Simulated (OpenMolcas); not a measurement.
**Multiconfigurational calculation, with input and output: Ni³⁺**

System: Ni³⁺, among 6 point charges of −2 e at 1.92 Å, trigonal prism (D3h), axial distortion 0.94, whose field is part of the energies.
Method: state-averaged CASSCF, active space 7 electrons in the shell 3d, basis ANO-RCC-VDZP, DKH2 scalar Hamiltonian, spin-orbit coupling by RASSI with atomic mean-field integrals (OpenMolcas).

## Input file
```
&GATEWAY
Coord
1

Ni 0.0 0.0 0.0
Basis=ANO-RCC-VDZP
Group=NoSym
NoMove
AngMom=0.0 0.0 0.0
AMFI
XField
6 Angstrom 0
1.384712 0.000000 1.330027 -2.000000
-0.692356 1.199196 1.330027 -2.000000
-0.692356 -1.199196 1.330027 -2.000000
1.384712 0.000000 -1.330027 -2.000000
-0.692356 1.199196 -1.330027 -2.000000
-0.692356 -1.199196 -1.330027 -2.000000
&SEWARD
&RASSCF
FileOrb=start.orb
Symmetry=1
Spin=4
nActEl=7 0 0
Inactive=9
Ras2=5
CIRoot=10 10 1
SDav=10
CIMx=300
Iter=120 100
PrWF=0.3
OrbListing=Nothing
MaxOrb=0
>>> COPY $Project.JobIph JOB001
&RASSCF
FileOrb=start.orb
Symmetry=1
Spin=2
nActEl=7 0 0
Inactive=9
Ras2=5
CIRoot=40 40 1
SDav=40
CIMx=300
Iter=120 100
PrWF=0.3
OrbListing=Nothing
MaxOrb=0
>>> COPY $Project.JobIph JOB002
&RASSI
NrOfJobIphs=2 10 40
1 2 3 4 5 6 7 8 9 10
1 2 3 4 5 6 7 8 9 10 11 12 13 14 15 16 17 18 19 20 21 22 23 24 25 26 27
28 29 30 31 32 33 34 35 36 37 38 39 40
IphNames
JOB001
JOB002
EJob
SpinOrbit
DIPRint=1.0
SOCoupling=1000.0
Subsets=2
Property=9
'ANGMOM' 1 'ANGMOM' 2 'ANGMOM' 3 'MLTPL  1' 1 'MLTPL  1' 2 'MLTPL  1' 3
'AMFI' 1 'AMFI' 2 'AMFI' 3
SOProperty=3
'ANGMOM' 1 'ANGMOM' 2 'ANGMOM' 3
```

The file start.orb holds starting orbitals from an earlier step. A driver script formed the levels outside the program, from RASSI's spin-orbit matrix and the active-space energies, averaged over the components of each term or state.

Run as:
```bash
OMP_NUM_THREADS=1 MOLCAS_MEM=1689 MOLCAS_PROJECT=a pymolcas a.inp > a.log  # once for each step of the input, in one work folder
```

## Log (extracts)
```
--- SEWARD ---
Basis set label: NI.ANO-RCC...5S4P2D1F.

      Electronic valence basis set:
      ------------------
      Associated Effective Charge  28.000000 au
      Associated Actual Charge     28.000000 au
      Nuclear Model: Point charge

      Shell  nPrim  nBasis  Cartesian Spherical Contaminant
         s      21       5        X
         p      15       4        X
         d      10       2                 X
         f       6       1                 X
                  Relativistic Douglas-Kroll-Hess integrals:
                    - DKH order of Hamiltonian: 2
                    - DKH order of Properties : 0
                  Atomic mean-field integrals
--- RASSCF ---
Wave function specifications:
      -----------------------------

      Number of closed shell electrons          18
      Number of electrons in active shells       7
      Max number of holes in RAS1 space          0
      Max nr of electrons in RAS3 space          0
      Number of inactive orbitals                9
      Number of active orbitals                  5
      Number of secondary orbitals              20
      Spin quantum number                      1.5
      State symmetry                             1
Orbital specifications:
      -----------------------

      Symmetry species                           1
                                                 a
      Frozen orbitals                            0
      Inactive orbitals                          9
      Active orbitals                            5
      RAS1 orbitals                              0
      RAS2 orbitals                              5
      RAS3 orbitals                              0
      Secondary orbitals                        20
      Deleted orbitals                           0
      Number of basis functions                 34
      Number of CSFs                            10
      Number of root(s) required                10
      Iter CI   SX   CI       RASSCF       Energy    max ROT     max BLB   max BLB  Level Ln srch  Step   QN
          iter iter root      energy       change     param      element    value   shift minimum  type update
 Nr of preliminary CI iterations:   1
      Total energies have been shifted. Add                -1000.00 au
        1   1    8    0  -526.45913991    0.00E+00   1.65E-01*  11  24 1  6.56E-01*  0.00   0.00    SX    NO
        2   1    9    0  -526.76695944   -3.08E-01* -7.01E-02    7  20 1  4.31E-01*  0.45   0.00    SX    NO
        3   1    8    0  -526.83350853   -6.65E-02* -4.06E-02    9  22 1 -1.72E-01*  0.16   0.00    SX    NO
        4   1    8    0  -526.84547946   -1.20E-02* -2.65E-02    7  20 1  1.17E-01*  0.32   0.00    SX    NO
        5   1    8    0  -526.85137042   -5.89E-03*  9.67E-03    9  22 1 -7.23E-02*  0.21   0.62    QN   YES
        6   1    7    0  -526.85478781   -3.42E-03*  1.20E-03    9  22 1 -2.21E-03*  0.25   1.02    QN   YES
        7   1    6    0  -526.85479316   -5.35E-06*  8.04E-04   12  15 1  5.17E-04*  0.25   1.40    QN   YES
        8   1    5    0  -526.85479393   -7.63E-07*  9.55E-05    7  20 1  1.27E-04*  0.25   1.07    QN   YES
        9   1    5    0  -526.85479394   -1.25E-08*  1.51E-05    7  20 1  2.52E-05   0.25   1.17    QN   YES
       10   1    4    0  -526.85479394   -5.46E-10  -1.91E-06   14  17 1 -2.52E-06   0.25   1.11    QN   YES
      Convergence after 10 iterations
       11   1    4    0  -526.85479394   -1.57E-11  -1.91E-06    7  20 1 -8.71E-07   0.25   1.11    QN   YES
      Natural orbitals and occupation numbers for root  1
      sym 1:   1.000000   1.000000   2.000000   2.000000   1.000000
      Natural orbitals and occupation numbers for root  2
      sym 1:   1.000000   1.000000   2.000000   1.000000   2.000000
      Natural orbitals and occupation numbers for root  3
      sym 1:   1.500000   1.500000   1.000000   1.500000   1.500000
::    RASSCF root number  1 Total energy:  -1526.89441363
::    RASSCF root number  2 Total energy:  -1526.89441363
::    RASSCF root number  3 Total energy:  -1526.88790797
::    RASSCF root number  4 Total energy:  -1526.88790330
::    RASSCF root number  5 Total energy:  -1526.87919810
::    RASSCF root number  6 Total energy:  -1526.87857513
::    RASSCF root number  7 Total energy:  -1526.87857513
::    RASSCF root number  8 Total energy:  -1526.80121933
::    RASSCF root number  9 Total energy:  -1526.77286660
::    RASSCF root number 10 Total energy:  -1526.77286659
--- RASSCF ---
Wave function specifications:
      -----------------------------

      Number of closed shell electrons          18
      Number of electrons in active shells       7
      Max number of holes in RAS1 space          0
      Max nr of electrons in RAS3 space          0
      Number of inactive orbitals                9
      Number of active orbitals                  5
      Number of secondary orbitals              20
      Spin quantum number                      0.5
      State symmetry                             1
Orbital specifications:
      -----------------------

      Symmetry species                           1
                                                 a
      Frozen orbitals                            0
      Inactive orbitals                          9
      Active orbitals                            5
      RAS1 orbitals                              0
      RAS2 orbitals                              5
      RAS3 orbitals                              0
      Secondary orbitals                        20
      Deleted orbitals                           0
      Number of basis functions                 34
      Number of CSFs                            40
      Number of root(s) required                40
      Iter CI   SX   CI       RASSCF       Energy    max ROT     max BLB   max BLB  Level Ln srch  Step   QN
          iter iter root      energy       change     param      element    value   shift minimum  type update
 Nr of preliminary CI iterations:   1
      Total energies have been shifted. Add                -1000.00 au
        1   1    7    0  -526.71573317    0.00E+00   5.50E-03   14  27 1 -1.73E-02*  0.25   0.00    SX    NO
        2   1    8    0  -526.71602805   -2.95E-04* -2.54E-03    9  22 1 -1.52E-02*  0.23   0.00    SX    NO
        3   1    7    0  -526.71608879   -6.07E-05* -1.87E-03    7  20 1  7.11E-03*  0.24   0.00    SX    NO
        4   1    7    0  -526.71611290   -2.41E-05* -1.19E-03    9  22 1 -5.25E-03*  0.24   0.00    SX    NO
        5   1    7    0  -526.71612308   -1.02E-05* -4.76E-04    8  21 1  3.33E-03*  0.24   0.60    QN   YES
        6   1    5    0  -526.71613089   -7.81E-06* -2.05E-05   12  15 1  1.81E-05   0.24   1.00    QN   YES
        7   1    4    0  -526.71613089   -1.59E-09  -1.61E-05   12  16 1 -7.64E-06   0.24   1.61    QN   YES
      Convergence after  7 iterations
        8   1    4    0  -526.71613089   -3.28E-10  -1.61E-05   14  27 1  8.77E-07   0.24   1.61    QN   YES
      Natural orbitals and occupation numbers for root  1
      sym 1:   1.824055   0.692885   1.172815   1.683562   1.626684
      Natural orbitals and occupation numbers for root  2
      sym 1:   1.823991   1.172815   0.692885   1.683781   1.626528
      Natural orbitals and occupation numbers for root  3
      sym 1:   1.552554   1.124872   1.124872   1.598851   1.598851
::    RASSCF root number  1 Total energy:  -1526.79753062
::    RASSCF root number  2 Total energy:  -1526.79753061
::    RASSCF root number  3 Total energy:  -1526.79659262
::    RASSCF root number  4 Total energy:  -1526.79064011
::    RASSCF root number  5 Total energy:  -1526.79064011
::    RASSCF root number  6 Total energy:  -1526.78818927
::    RASSCF root number  7 Total energy:  -1526.78818927
::    RASSCF root number  8 Total energy:  -1526.78570419
::    RASSCF root number  9 Total energy:  -1526.78565632
::    RASSCF root number 10 Total energy:  -1526.78041842
::    RASSCF root number 11 Total energy:  -1526.77675852
::    RASSCF root number 12 Total energy:  -1526.77675851
::    RASSCF root number 13 Total energy:  -1526.77092168
::    RASSCF root number 14 Total energy:  -1526.77092168
::    RASSCF root number 15 Total energy:  -1526.76400984
::    RASSCF root number 16 Total energy:  -1526.76400983
::    RASSCF root number 17 Total energy:  -1526.75346833
::    RASSCF root number 18 Total energy:  -1526.75345421
::    RASSCF root number 19 Total energy:  -1526.75247044
::    RASSCF root number 20 Total energy:  -1526.75077778
::    RASSCF root number 21 Total energy:  -1526.75077778
::    RASSCF root number 22 Total energy:  -1526.73407874
::    RASSCF root number 23 Total energy:  -1526.73407874
::    RASSCF root number 24 Total energy:  -1526.73400263
::    RASSCF root number 25 Total energy:  -1526.73400263
::    RASSCF root number 26 Total energy:  -1526.73213203
::    RASSCF root number 27 Total energy:  -1526.73203160
::    RASSCF root number 28 Total energy:  -1526.73203160
::    RASSCF root number 29 Total energy:  -1526.66011821
::    RASSCF root number 30 Total energy:  -1526.66011821
--- RASSI ---
SPIN-FREE ENERGIES:
  (Shifted by EMIN (a.u.) =      -1526.8944136262)

 SF State       Relative EMIN(au)   Rel lowest level(eV)    D:o, cm**(-1)      L_eff

     1             0.0000000000        0.0000000000              0.0000         3.0
     2             0.0000000000        0.0000000000              0.0000         3.0
     3             0.0065056589        0.1770279972           1427.8271         3.0
     4             0.0065103267        0.1771550140           1428.8515         3.0
     5             0.0152155233        0.4140354821           3339.4214         2.8
     6             0.0158384940        0.4309873789           3476.1476         3.0
     7             0.0158384975        0.4309874732           3476.1484         3.0
     8             0.0931942983        2.5359460469          20453.7843         1.5
    11             0.0968830108        2.6363210289          21263.3631         3.9
    12             0.0968830115        2.6363210470          21263.3632         3.9
    13             0.0978210076        2.6618452215          21469.2296         3.9
    14             0.1037735176        2.8238212696          22775.6545         4.0
    15             0.1037735176        2.8238212696          22775.6545         4.0
    16             0.1062243610        2.8905121148          23313.5525         4.1
    17             0.1062243610        2.8905121148          23313.5525         4.1
    18             0.1087094331        2.9581343725          23858.9628         4.0
    19             0.1087573088        2.9594371373          23869.4703         4.0
    20             0.1139952068        3.1019676016          25019.0560         4.9
    21             0.1176551107        3.2015586621          25822.3121         4.6
    22             0.1176551129        3.2015587196          25822.3125         4.6
     9             0.1215470252        3.3074630494          26676.4885         1.1
    10             0.1215470330        3.3074632610          26676.4903         1.1
    23             0.1234919492        3.3603871268          27103.3500         4.4
    24             0.1234919492        3.3603871268          27103.3500         4.4
    25             0.1304037897        3.5484678888          28620.3237         2.2
    26             0.1304037924        3.5484679634          28620.3243         2.2
    27             0.1409452991        3.8353169747          30933.9176         5.0
    28             0.1409594133        3.8357010408          30937.0153         5.0
    29             0.1419431823        3.8624707584          31152.9276         1.1
    30             0.1436358454        3.9085304675          31524.4242         2.9
    31             0.1436358454        3.9085304675          31524.4242         2.9
    32             0.1603348878        4.3629345612          35189.4404         4.9
    33             0.1603348878        4.3629345612          35189.4404         4.9
    34             0.1604109979        4.3650056214          35206.1446         1.9
    35             0.1604109995        4.3650056655          35206.1450         1.9
    36             0.1622815931        4.4159071100          35616.6928         2.1
    37             0.1623820297        4.4186401305          35638.7361         5.0
    38             0.1623820297        4.4186401305          35638.7361         5.0
    39             0.2342954191        6.3755031437          51421.9007         3.0
    40             0.2342954191        6.3755031437          51421.9007         3.0
Eigenvalues of complex Hamiltonian:
   -----------------------------------
  (Shifted by EMIN (a.u.) =      -1526.8944136262)

 SO State       Relative EMIN(au)   Rel lowest level(eV)    D:o, cm**(-1)     J-value

     1            -0.0044317594        0.0000000000              0.0000         2.9
     2            -0.0044317594        0.0000000000              0.0000         2.9
     3            -0.0028164084        0.0439559386            354.5286         3.5
     4            -0.0028164084        0.0439559386            354.5286         3.5
     5            -0.0005403878        0.1058896150            854.0573         3.5
     6            -0.0005403878        0.1058896150            854.0573         3.5
     7             0.0009387797        0.1461398132           1178.6971         1.7
     8             0.0009387797        0.1461398132           1178.6971         1.7
     9             0.0023767957        0.1852702227           1494.3051         3.1
    10             0.0023767957        0.1852702227           1494.3051         3.1
    11             0.0053539551        0.2662828570           2147.7161         1.7
    12             0.0053539551        0.2662828570           2147.7161         1.7
    13             0.0088020612        0.3601106024           2904.4879         1.8
    14             0.0088020612        0.3601106024           2904.4879         1.8
    15             0.0109142937        0.4175873779           3368.0693         4.1
    16             0.0109142937        0.4175873779           3368.0693         4.1
    17             0.0115808189        0.4357244509           3514.3547         2.6
    18             0.0115808189        0.4357244509           3514.3547         2.6
    19             0.0125501489        0.4621012644           3727.0981         2.8
    20             0.0125501489        0.4621012644           3727.0981         2.8
    21             0.0146622530        0.5195745442           4190.6513         2.7
    22             0.0146622530        0.5195745442           4190.6513         2.7
    23             0.0171999482        0.5886287503           4747.6110         3.0
    24             0.0171999482        0.5886287503           4747.6110         3.0
    25             0.0186818879        0.6289543824           5072.8592         2.0
    26             0.0186818879        0.6289543824           5072.8592         2.0
    27             0.0210302870        0.6928575785           5588.2732         1.7
    28             0.0210302870        0.6928575785           5588.2732         1.7
    29             0.0923794378        2.6343668782          21247.6018         1.8
    30             0.0923794378        2.6343668782          21247.6018         1.8
    31             0.0926101692        2.6406454000          21298.2415         2.3
    32             0.0926101692        2.6406454000          21298.2415         2.3
    33             0.0930476039        2.6525486049          21394.2473         4.3
    34             0.0930476039        2.6525486049          21394.2473         4.3
    35             0.0965732719        2.7484869189          22168.0420         4.1
    36             0.0965732719        2.7484869189          22168.0420         4.1
    37             0.1001808111        2.8466530620          22959.8053         3.4
    38             0.1001808111        2.8466530620          22959.8053         3.4
    39             0.1023611012        2.9059817775          23438.3237         3.7
    40             0.1023611012        2.9059817775          23438.3237         3.7
    41             0.1030204122        2.9239225426          23583.0257         1.9
Weights of the five most important spin-orbit-free states for each spin-orbit state.

 SO State  Total energy (au)           Spin-free states, spin, and weights
 -------------------------------------------------------------------------------------------------------
    1        -0.004432       1 1.5  0.4600    2 1.5  0.4600    3 1.5  0.0389    4 1.5  0.0388   18 0.5  0.0011
    2        -0.004432       1 1.5  0.4600    2 1.5  0.4600    3 1.5  0.0389    4 1.5  0.0388   18 0.5  0.0011
    3        -0.002816       1 1.5  0.4490    2 1.5  0.4490    3 1.5  0.0324    4 1.5  0.0323    6 1.5  0.0175
    4        -0.002816       1 1.5  0.4490    2 1.5  0.4490    3 1.5  0.0324    4 1.5  0.0323    6 1.5  0.0175
    5        -0.000540       2 1.5  0.4493    1 1.5  0.4493    6 1.5  0.0291    7 1.5  0.0291    3 1.5  0.0188
    6        -0.000540       2 1.5  0.4493    1 1.5  0.4493    6 1.5  0.0291    7 1.5  0.0291    3 1.5  0.0188
    7         0.000939       3 1.5  0.4988    4 1.5  0.4985   16 0.5  0.0013   17 0.5  0.0013   32 0.5  0.0001
    8         0.000939       3 1.5  0.4988    4 1.5  0.4985   16 0.5  0.0013   17 0.5  0.0013   32 0.5  0.0001
    9         0.002377       2 1.5  0.4637    1 1.5  0.4637    6 1.5  0.0311    7 1.5  0.0311    5 1.5  0.0082
   10         0.002377       2 1.5  0.4637    1 1.5  0.4637    6 1.5  0.0311    7 1.5  0.0311    5 1.5  0.0082
   11         0.005354       3 1.5  0.4610    4 1.5  0.4599    1 1.5  0.0391    2 1.5  0.0391   16 0.5  0.0004
   12         0.005354       3 1.5  0.4610    4 1.5  0.4599    1 1.5  0.0391    2 1.5  0.0391   16 0.5  0.0004
```

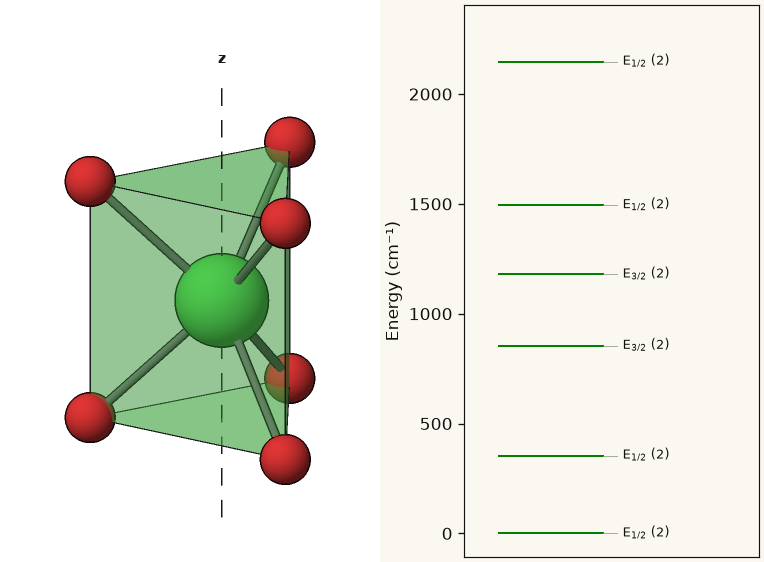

**Figure 1.** Ni³⁺ (3d⁷) among 6 point charges of −2 e at 1.92 Å, arranged as: trigonal prism (D3h), axial distortion 0.94, with its levels. Labels give the representation in O, Td, D4 or D3 as the site allows (double group for half-integer spin) where it could be assigned and, in brackets, the degeneracy; spin-free states, where drawn, share the zero of the spin-orbit levels. The ground level is E₁/₂, a Kramers doublet, 100 % from states of spin multiplicity 4. Its principal g values are 0.00, 0.00 and 9.84, easy-axis. The next level lies at 355 cm⁻¹ (E₁/₂).

## Key numbers

```
                                 quantity                                                                 value
                                  outcome                                                             converged
      energy of the lowest spin-free term                                                   −1526.89441 hartree
    energy of the lowest spin-orbit level                                                   −1526.89885 hartree
largest spread among components of a term                                                              0.0 cm⁻¹
                                 hardware  1 thread of Arm Neoverse V1, 24 GiB of memory available, shared host
                                wall time                                                                  11 s
```

## Notes

Without dynamic correlation the splittings between terms come out too large, often by 20 to 50 %. Limits: point charges lack covalency, field too small at true ligand charges; small active space favours high spin, ground spin may be wrong.
